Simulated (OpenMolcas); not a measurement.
## Cu³⁺: multiconfigurational calculation

Cu³⁺, among 6 point charges of −2.2 e at 2.07 Å, tetragonal octahedron (D4h), axial distortion 1.08, whose field is part of the energies. Computed at this level: state-averaged CASSCF, active space 8 electrons in the shell 3d, basis ANO-RCC-VDZP, DKH2 scalar Hamiltonian, spin-orbit coupling by RASSI with atomic mean-field integrals (OpenMolcas).

## Input file
```
&GATEWAY
Coord
1

Cu 0.0 0.0 0.0
Basis=ANO-RCC-VDZP
Group=XYZ
NoMove
AngMom=0.0 0.0 0.0
AMFI
XField
3 Angstrom 0
2.070000 0.000000 0.000000 -2.200000
0.000000 2.070000 0.000000 -2.200000
0.000000 0.000000 2.235600 -2.200000
&SEWARD
&RASSCF
FileOrb=start.orb
Symmetry=1
Spin=3
nActEl=8 0 0
Inactive=3 6
Ras2=5 0
CIRoot=10 10 1
SDav=10
CIMx=300
Iter=120 100
PrWF=0.3
OrbListing=Nothing
MaxOrb=0
>>> COPY $Project.JobIph JOB001
&RASSCF
FileOrb=start.orb
Symmetry=1
Spin=1
nActEl=8 0 0
Inactive=3 6
Ras2=5 0
CIRoot=15 15 1
SDav=15
CIMx=300
Iter=120 100
PrWF=0.3
OrbListing=Nothing
MaxOrb=0
>>> COPY $Project.JobIph JOB002
&RASSI
NrOfJobIphs=2 10 15
1 2 3 4 5 6 7 8 9 10
1 2 3 4 5 6 7 8 9 10 11 12 13 14 15
IphNames
JOB001
JOB002
EJob
SpinOrbit
DIPRint=1.0
SOCoupling=1000.0
Subsets=2
Property=9
'ANGMOM' 1 'ANGMOM' 2 'ANGMOM' 3 'MLTPL  1' 1 'MLTPL  1' 2 'MLTPL  1' 3
'AMFI' 1 'AMFI' 2 'AMFI' 3
SOProperty=3
'ANGMOM' 1 'ANGMOM' 2 'ANGMOM' 3
```

The file start.orb holds starting orbitals from an earlier step. A driver script formed the levels outside the program, from RASSI's spin-orbit matrix and the active-space energies, averaged over the components of each term or state.

Command:
```bash
OMP_NUM_THREADS=1 MOLCAS_MEM=1689 MOLCAS_PROJECT=a pymolcas a.inp > a.log  # once for each step of the input, in one work folder
```

## Log (extracts)
```
--- SEWARD ---
Basis set label: CU.ANO-RCC...5S4P2D1F.

      Electronic valence basis set:
      ------------------
      Associated Effective Charge  29.000000 au
      Associated Actual Charge     29.000000 au
      Nuclear Model: Point charge

      Shell  nPrim  nBasis  Cartesian Spherical Contaminant
         s      21       5        X
         p      15       4        X
         d      10       2                 X
         f       6       1                 X
                  Relativistic Douglas-Kroll-Hess integrals:
                    - DKH order of Hamiltonian: 2
                    - DKH order of Properties : 0
                  Atomic mean-field integrals
--- RASSCF ---
Wave function specifications:
      -----------------------------

      Number of closed shell electrons          18
      Number of electrons in active shells       8
      Max number of holes in RAS1 space          0
      Max nr of electrons in RAS3 space          0
      Number of inactive orbitals                9
      Number of active orbitals                  5
      Number of secondary orbitals              20
      Spin quantum number                      1.0
      State symmetry                             1
Orbital specifications:
      -----------------------

      Symmetry species                           1   2
                                                ag  au
      Frozen orbitals                            0   0
      Inactive orbitals                          3   6
      Active orbitals                            5   0
      RAS1 orbitals                              0   0
      RAS2 orbitals                              5   0
      RAS3 orbitals                              0   0
      Secondary orbitals                         7  13
      Deleted orbitals                           0   0
      Number of basis functions                 15  19
      Number of CSFs                            10
      Number of root(s) required                10
      Iter CI   SX   CI       RASSCF       Energy    max ROT     max BLB   max BLB  Level Ln srch  Step   QN
          iter iter root      energy       change     param      element    value   shift minimum  type update
 Nr of preliminary CI iterations:   1
      Total energies have been shifted. Add                -1000.00 au
        1   1    6    0  -660.34329107    0.00E+00  -1.52E-01*   8  15 1  7.85E-01*  0.00   0.00    SX    NO
        2   1    7    0  -660.64838364   -3.05E-01*  7.86E-02    6  12 2  4.86E-01*  0.11   0.00    SX    NO
        3   1    6    0  -660.70361135   -5.52E-02*  6.07E-02    5  11 2 -2.68E-01*  0.00   0.00    SX    NO
        4   1    7    0  -660.72564744   -2.20E-02*  4.85E-02    6  12 2  2.16E-01*  0.01   0.00    SX    NO
        5   1    6    0  -660.73555398   -9.91E-03* -1.98E-02    4  10 2 -1.73E-01*  0.00   0.55    LS   YES
        6   1    6    0  -660.75677643   -2.12E-02* -2.30E-03    8  15 1  1.52E-02*  0.00   1.10    QN   YES
        7   1    5    0  -660.75695649   -1.80E-04*  6.79E-05    6  12 2  9.13E-04*  0.00   0.97    QN   YES
        8   1    4    0  -660.75695678   -2.97E-07* -1.45E-05    6  12 2  7.50E-05   0.00   1.06    QN   YES
        9   1    3    0  -660.75695679   -3.23E-09  -2.82E-06    8  15 1  9.02E-06   0.00   1.11    QN   YES
      Convergence after  9 iterations
       10   1    3    0  -660.75695679   -5.84E-11  -2.82E-06    4  10 2 -1.01E-06   0.00   1.11    QN   YES
      Natural orbitals and occupation numbers for root  1
      sym 1:   2.000000   2.000000   1.000000   1.000000   2.000000
      Natural orbitals and occupation numbers for root  2
      sym 1:   1.938618   1.061382   2.000000   1.061382   1.938618
      Natural orbitals and occupation numbers for root  3
      sym 1:   1.938618   1.938618   2.000000   1.061382   1.061382
::    RASSCF root number  1 Total energy:  -1660.79987772
::    RASSCF root number  2 Total energy:  -1660.79037061
::    RASSCF root number  3 Total energy:  -1660.79037061
::    RASSCF root number  4 Total energy:  -1660.78808227
::    RASSCF root number  5 Total energy:  -1660.78083939
::    RASSCF root number  6 Total energy:  -1660.78083939
::    RASSCF root number  7 Total energy:  -1660.78017480
::    RASSCF root number  8 Total energy:  -1660.69211161
::    RASSCF root number  9 Total energy:  -1660.68345074
::    RASSCF root number 10 Total energy:  -1660.68345074
--- RASSCF ---
Wave function specifications:
      -----------------------------

      Number of closed shell electrons          18
      Number of electrons in active shells       8
      Max number of holes in RAS1 space          0
      Max nr of electrons in RAS3 space          0
      Number of inactive orbitals                9
      Number of active orbitals                  5
      Number of secondary orbitals              20
      Spin quantum number                      0.0
      State symmetry                             1
Orbital specifications:
      -----------------------

      Symmetry species                           1   2
                                                ag  au
      Frozen orbitals                            0   0
      Inactive orbitals                          3   6
      Active orbitals                            5   0
      RAS1 orbitals                              0   0
      RAS2 orbitals                              5   0
      RAS3 orbitals                              0   0
      Secondary orbitals                         7  13
      Deleted orbitals                           0   0
      Number of basis functions                 15  19
      Number of CSFs                            15
      Number of root(s) required                15
      Iter CI   SX   CI       RASSCF       Energy    max ROT     max BLB   max BLB  Level Ln srch  Step   QN
          iter iter root      energy       change     param      element    value   shift minimum  type update
 Nr of preliminary CI iterations:   1
      Total energies have been shifted. Add                -1000.00 au
        1   1    5    0  -660.66025254    0.00E+00   3.29E-03    6  13 1 -1.25E-02*  0.00   0.00    SX    NO
        2   1    6    0  -660.66033039   -7.78E-05* -2.12E-03    6  10 2 -1.10E-02*  0.00   0.00    SX    NO
        3   1    6    0  -660.66034967   -1.93E-05*  1.89E-03    6  10 2  7.76E-03*  0.00   0.00    SX    NO
        4   1    6    0  -660.66036253   -1.29E-05* -1.59E-03    5  11 2 -6.80E-03*  0.00   0.00    SX    NO
        5   1    5    0  -660.66037183   -9.30E-06* -7.25E-04    6  10 2  5.72E-03*  0.00   0.54    LS   YES
        6   1    3    0  -660.66039530   -2.35E-05* -3.46E-06    6  13 1 -2.12E-05   0.00   1.00    QN   YES
        7   1    2    0  -660.66039530   -4.07E-10  -3.77E-07    5  11 2 -2.45E-06   0.00   1.06    QN   YES
      Convergence after  7 iterations
        8   1    2    0  -660.66039530   -3.41E-12  -3.77E-07    6  10 2 -2.84E-07   0.00   1.06    QN   YES
      Natural orbitals and occupation numbers for root  1
      sym 1:   1.672110   1.892134   1.113928   1.892134   1.429693
      Natural orbitals and occupation numbers for root  2
      sym 1:   2.000000   1.769801   1.230199   1.769801   1.230199
      Natural orbitals and occupation numbers for root  3
      sym 1:   1.658971   1.658971   1.341029   1.341029   2.000000
::    RASSCF root number  1 Total energy:  -1660.71129807
::    RASSCF root number  2 Total energy:  -1660.70795318
::    RASSCF root number  3 Total energy:  -1660.70379520
::    RASSCF root number  4 Total energy:  -1660.70379520
::    RASSCF root number  5 Total energy:  -1660.70013043
::    RASSCF root number  6 Total energy:  -1660.66817191
::    RASSCF root number  7 Total energy:  -1660.66708342
::    RASSCF root number  8 Total energy:  -1660.65739833
::    RASSCF root number  9 Total energy:  -1660.65739833
::    RASSCF root number 10 Total energy:  -1660.65333380
::    RASSCF root number 11 Total energy:  -1660.65311019
::    RASSCF root number 12 Total energy:  -1660.65242480
::    RASSCF root number 13 Total energy:  -1660.65242480
::    RASSCF root number 14 Total energy:  -1660.65060676
::    RASSCF root number 15 Total energy:  -1660.46700507
--- RASSI ---
SPIN-FREE ENERGIES:
  (Shifted by EMIN (a.u.) =      -1660.7998777180)

 SF State       Relative EMIN(au)   Rel lowest level(eV)    D:o, cm**(-1)      L_eff

     1             0.0000000000        0.0000000000              0.0000         3.0
     2             0.0095071106        0.2587016587           2086.5696         3.0
     3             0.0095071106        0.2587016587           2086.5696         3.0
     4             0.0117954522        0.3209706058           2588.8025         3.0
     5             0.0190383287        0.5180593148           4178.4302         3.0
     6             0.0190383287        0.5180593148           4178.4302         3.0
     7             0.0197029214        0.5361438043           4324.2914         3.0
    11             0.0885796523        2.4103751310          19440.9865         2.1
    12             0.0919245373        2.5013940906          20175.1039         2.1
    13             0.0960825207        2.6145385814          21087.6758         2.0
    14             0.0960825207        2.6145385814          21087.6758         2.0
    15             0.0997472926        2.7142621070          21892.0003         2.0
     8             0.1077661069        2.9324651578          23651.9266         1.0
    10             0.1164269762        3.1681394184          25552.7677         1.0
     9             0.1164269762        3.1681394184          25552.7677         1.0
    16             0.1317058111        3.5838976957          28906.0843         4.0
    17             0.1327943021        3.6135170453          29144.9805         3.9
    18             0.1424793877        3.8770616514          31270.6111         4.0
    19             0.1424793877        3.8770616514          31270.6111         4.0
    20             0.1465439205        3.9876632215          32162.6729         3.9
    21             0.1467675321        3.9937480056          32211.7500         4.0
    22             0.1474529225        4.0123984268          32362.1758         4.0
    23             0.1474529225        4.0123984268          32362.1758         4.0
    24             0.1492709609        4.0618697726          32761.1891         4.0
    25             0.3328726520        9.0579263035          73057.1026         0.0
     Dipole printing threshold changed to   1.00000000E+00
Eigenvalues of complex Hamiltonian:
   -----------------------------------
  (Shifted by EMIN (a.u.) =      -1660.7998777180)

 SO State       Relative EMIN(au)   Rel lowest level(eV)    D:o, cm**(-1)     J-value

     1            -0.0029010669        0.0000000000              0.0000         2.9
     2            -0.0029010669        0.0000000000              0.0000         2.9
     3            -0.0028643632        0.0009987574              8.0555         3.3
     4             0.0043504404        0.1973235656           1591.5219         2.3
     5             0.0049753909        0.2143293341           1728.6827         1.8
     6             0.0073656852        0.2793725567           2253.2916         3.4
     7             0.0082578418        0.3036493750           2449.0974         3.3
     8             0.0082578418        0.3036493750           2449.0974         3.3
     9             0.0118558581        0.4015563843           3238.7707         2.2
    10             0.0118558581        0.4015563843           3238.7707         2.2
    11             0.0124084451        0.4165930425           3360.0495         2.4
    12             0.0127598993        0.4261565997           3437.1848         3.6
    13             0.0130549786        0.4341861151           3501.9472         2.1
    14             0.0175981255        0.5578114400           4499.0527         2.7
    15             0.0175981255        0.5578114400           4499.0527         2.7
    16             0.0191321196        0.5995535461           4835.7255         2.9
    17             0.0220124487        0.6779312942           5467.8846         1.9
    18             0.0240519966        0.7334302199           5915.5137         1.3
    19             0.0244012855        0.7429348559           5992.1737         2.1
    20             0.0244012855        0.7429348559           5992.1737         2.1
    21             0.0257851439        0.7805915621           6295.8955         2.0
    22             0.0876886151        2.4650708247          19882.1370         2.0
    23             0.0910755107        2.5572329498          20625.4747         1.2
    24             0.0939556347        2.6356051159          21257.5889         1.8
    25             0.0939556347        2.6356051159          21257.5889         1.8
    26             0.0977805634        2.7396867278          22097.0637         1.1
    27             0.1083701477        3.0278439986          24421.2088         1.8
    28             0.1093902217        3.0556016264          24645.0892         1.5
    29             0.1093902217        3.0556016264          24645.0892         1.5
    30             0.1157228286        3.2279206375          26034.9357         1.0
    31             0.1167179682        3.2549997668          26253.3436         1.0
    32             0.1174734982        3.2755587851          26419.1633         1.2
    33             0.1174734982        3.2755587851          26419.1633         1.2
    34             0.1185808494        3.3056913446          26662.1988         1.0
    35             0.1190608979        3.3187541320          26767.5573         0.6
    36             0.1318556677        3.6669175549          29575.6847         1.6
    37             0.1330107016        3.6983476282          29829.1853         1.7
    38             0.1426351142        3.9602412356          31941.4997         3.0
    39             0.1426351142        3.9602412356          31941.4997         3.0
    40             0.1467460583        4.0721057224          32843.7476         3.4
    41             0.1469066921        4.0764767933          32879.0027         3.9
Weights of the five most important spin-orbit-free states for each spin-orbit state.

 SO State  Total energy (au)           Spin-free states, spin, and weights
 -------------------------------------------------------------------------------------------------------
    1        -0.002901       1 1.0  0.8223    3 1.0  0.0810    4 1.0  0.0721    2 1.0  0.0212    7 1.0  0.0024
    2        -0.002901       1 1.0  0.8223    2 1.0  0.0810    4 1.0  0.0721    3 1.0  0.0212    7 1.0  0.0024
    3        -0.002864       1 1.0  0.8314    2 1.0  0.0756    3 1.0  0.0756    5 1.0  0.0082    6 1.0  0.0082
    4         0.004350       2 1.0  0.4544    3 1.0  0.4544    7 1.0  0.0454    6 1.0  0.0222    5 1.0  0.0222
    5         0.004975       2 1.0  0.4476    3 1.0  0.4476    5 1.0  0.0519    6 1.0  0.0519   16 0.0  0.0010
    6         0.007366       4 1.0  0.5414    5 1.0  0.1220    6 1.0  0.1220    2 1.0  0.1064    3 1.0  0.1064
    7         0.008258       3 1.0  0.3973    4 1.0  0.3097    7 1.0  0.1050    5 1.0  0.1010    2 1.0  0.0599
    8         0.008258       2 1.0  0.3973    4 1.0  0.3097    7 1.0  0.1050    6 1.0  0.1010    3 1.0  0.0599
    9         0.011856       4 1.0  0.3533    2 1.0  0.1921    3 1.0  0.1642    1 1.0  0.1535    6 1.0  0.0711
   10         0.011856       4 1.0  0.3533    3 1.0  0.1921    2 1.0  0.1642    1 1.0  0.1535    5 1.0  0.0711
   11         0.012408       3 1.0  0.3523    2 1.0  0.3523    4 1.0  0.2946    5 1.0  0.0003    6 1.0  0.0003
   12         0.012760       7 1.0  0.4272    6 1.0  0.2856    5 1.0  0.2856   21 0.0  0.0007   17 0.0  0.0004
```

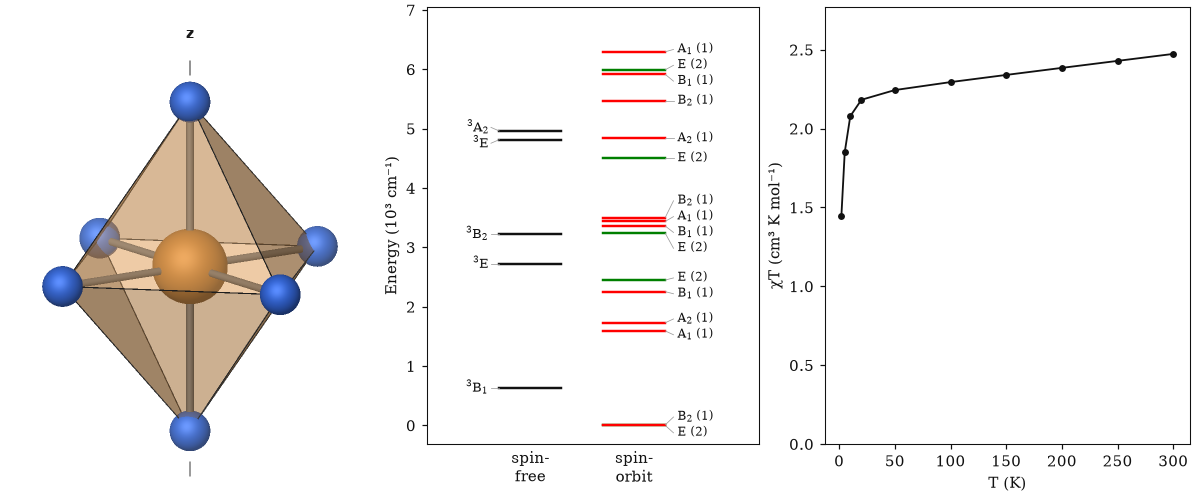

*Cu³⁺ (3d⁸) among 6 point charges of −2.2 e at 2.07 Å, arranged as: tetragonal octahedron (D4h), axial distortion 1.08, with its levels and susceptibility. Labels give the representation in O, Td, D4 or D3 as the site allows (double group for half-integer spin) where it could be assigned and, in brackets, the degeneracy; spin-free states, where drawn, share the zero of the spin-orbit levels. Powder susceptibility by Van Vleck's formula.*

The ground level is E, doubly degenerate, 100 % from states of spin multiplicity 3. Its principal g values are 0.00, 0.00 and 5.82, easy-axis. The next level lies at 8.1 cm⁻¹ (B₂). The lowest spin-free state is ³B₁, from the free-ion F term; of the same spin there follow at 2,090 cm⁻¹ (³E), 2,590 cm⁻¹ (³B₂) and 4,180 cm⁻¹ (³E) above it. χT is 1.45 cm³ K mol⁻¹ at 2 K and 2.47 at 300 K, an effective moment of 4.45 μB.

## Summary

- outcome: converged
- energy of the lowest spin-free term: −1660.79988 hartree
- energy of the lowest spin-orbit level: −1660.80278 hartree
- largest spread among components of a term: 0.0 cm⁻¹
- hardware: 1 thread of Intel Xeon (Granite Rapids), 128 GiB of memory available, shared host
- wall time: 3 s

## Notes

Without dynamic correlation the splittings between terms come out too large, often by 20 to 50 %. To bear in mind: point charges lack covalency, field too small at true ligand charges.
